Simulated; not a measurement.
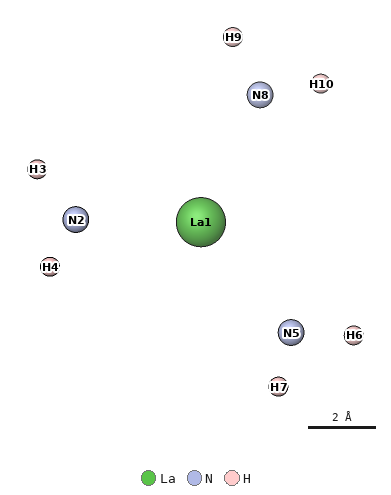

*The input geometry (ball-and-stick view, seen at a tilt; atoms are numbered from 1 in the order of the input).*

# Single-point calculation of LaN$_{3}$H$_{6}$

The run: single-point calculation of LaN$_{3}$H$_{6}$ (La(NH2)3). Method and program: RKS HSE06/def2-mTZVPP.

Some settings of this run were made unusual or wrong on purpose. The geometry comes from this level: r2SCAN-D4/def2-SVP. Figures and captions count atoms from 1; the log counts them from 0 in places.

Input file
```yaml
crystal:
  periodic: [false, false, false]
  atoms:
    - {symbol: La, position_ang: [-0.079378, 0.043071, -0.799255]}
    - {symbol: N, position_ang: [4.290586, 0.066863, -0.530627]}
    - {symbol: H, position_ang: [5.470949, -1.463901, -0.457649]}
    - {symbol: H, position_ang: [5.446845, 1.598664, -0.288827]}
    - {symbol: N, position_ang: [-2.192141, 3.708407, 0.326168]}
    - {symbol: H, position_ang: [-4.058926, 3.889660, 0.799725]}
    - {symbol: H, position_ang: [-1.432618, 5.462530, 0.623455]}
    - {symbol: N, position_ang: [-2.124290, -3.759594, -0.076827]}
    - {symbol: H, position_ang: [-1.333924, -5.521961, 0.030993]}
    - {symbol: H, position_ang: [-3.987104, -4.023777, 0.372846]}
basis:
  gaussian: {orbitals: def2-mTZVPP}
hamiltonian: {xc: {name: HSE06}}
scf: {omitted_lower_state_checks: [starts]}
output: {forces: true}
```

Run on 4 threads of Arm Neoverse V1, 23 GiB of memory available, shared host.

Launch command:
```bash
dft run in.yaml --threads 4 --pin off --events-out ev --progress --plain --max-ram 3916MiB
```

Output
```
Functional definition: HSE06
  name "HSE06"
  cite "Heyd, Scuseria & Ernzerhof, J. Chem. Phys. 118, 8207 (2003) doi:10.1063/1.1564060"
  cite "Krukau, Vydrov, Izmaylov & Scuseria, J. Chem. Phys. 125, 224106 (2006) doi:10.1063/1.2404663"
  cite "Heyd & Scuseria, J. Chem. Phys. 120, 7274 (2004) doi:10.1063/1.1668634"
  cite "Ernzerhof & Perdew, J. Chem. Phys. 109, 3313 (1998) doi:10.1063/1.476928"
  cite "Perdew, Burke & Ernzerhof, Phys. Rev. Lett. 77, 3865 (1996) doi:10.1103/PhysRevLett.77.3865"
  parent pbe
  parameter a = 0.25
  parameter omega = 0.11/bohr
  # The whole range is PBE's own exchange, as in plane waves. The composition of these papers is wPBEh.
  exchange = pbe_x - a*pbe_x_sr(omega) + a*exact_x_sr(omega)
  correlation = pbe_c
these checks for a lower state are left out or cut short: starts
1147 factors; their error is unknown
111 factors; integrals over basis functions are off by at most 3.8e-5 eV
mean field evaluation 1: about -5332.2884 eV, gradient 1.4e2 eV
mean field evaluation 2: about -4668.8703 eV, gradient 2.7e2 eV
mean field evaluation 4: about -4979.5822 eV, gradient 2.2e2 eV
mean field evaluation 8: about -5372.4264 eV, gradient 4.7e1 eV
mean field evaluation 16: about -5388.1405 eV, gradient 2.2e-1 eV
mean field evaluation 32: about -5388.1409 eV, gradient 2.9e-7 eV
mean field -5388.14086382 eV, -198.0105245322 hartree, gradient 2.9e-7 eV, S^2 0.000000; 0 other end points of the search recorded, 0 dependent functions left out
the calculation of the forces begins
reference -5388.14091868 eV, -198.0105265483 hartree; 19, 19 occupied and 116, 116 virtual orbitals, 1147 factors
Total energy: -5388.14091868 eV, -198.0105265483 hartree
Atom 0 at    -0.079378     0.043071    -0.799255 Å, force     0.062056    -0.033312     0.620699 eV/Å
Atom 1 at     4.290586     0.066863    -0.530627 Å, force     3.408634     0.010943     0.275122 eV/Å
Atom 2 at     5.470949    -1.463901    -0.457649 Å, force    -2.138237     3.141099    -0.027033 eV/Å
Atom 3 at     5.446845     1.598664    -0.288827 Å, force    -2.088762    -3.152338    -0.373823 eV/Å
Atom 4 at    -2.192141     3.708407     0.326168 Å, force    -1.644912     2.850499     0.945069 eV/Å
Atom 5 at    -4.058926     3.889660     0.799725 Å, force     3.712805    -0.147388    -0.796028 eV/Å
Atom 6 at    -1.432618     5.462530     0.623455 Å, force    -1.683428    -3.378980    -0.433882 eV/Å
Atom 7 at    -2.124290    -3.759594    -0.076827 Å, force    -1.594442    -2.964948     0.632165 eV/Å
Atom 8 at    -1.333924    -5.521961     0.030993 Å, force    -1.742457     3.376273    -0.069878 eV/Å
Atom 9 at    -3.987104    -4.023777     0.372846 Å, force     3.708744     0.298152    -0.772411 eV/Å
Dipole moment:    -0.084913     0.045092    -0.842842 e Å
Checks for a lower state left out: starts
```

What the run reported

| quantity | value |
| --- | --- |
| outcome | converged |
| total energy | −5388.1409 eV |
| SCF solution under orbital rotations | stable |
| largest force (length of the vector) | 3.800 eV/Å |
| dipole moment | 4.07 D |
| wall time | 6 s (CPU time 22 s) |
| peak memory | 0.33 GiB |

This input holds a deliberate fault: the coordinates are scaled as if typed in the wrong unit. The run converged all the same; its numbers are those of the faulty input and shouldn't be used.
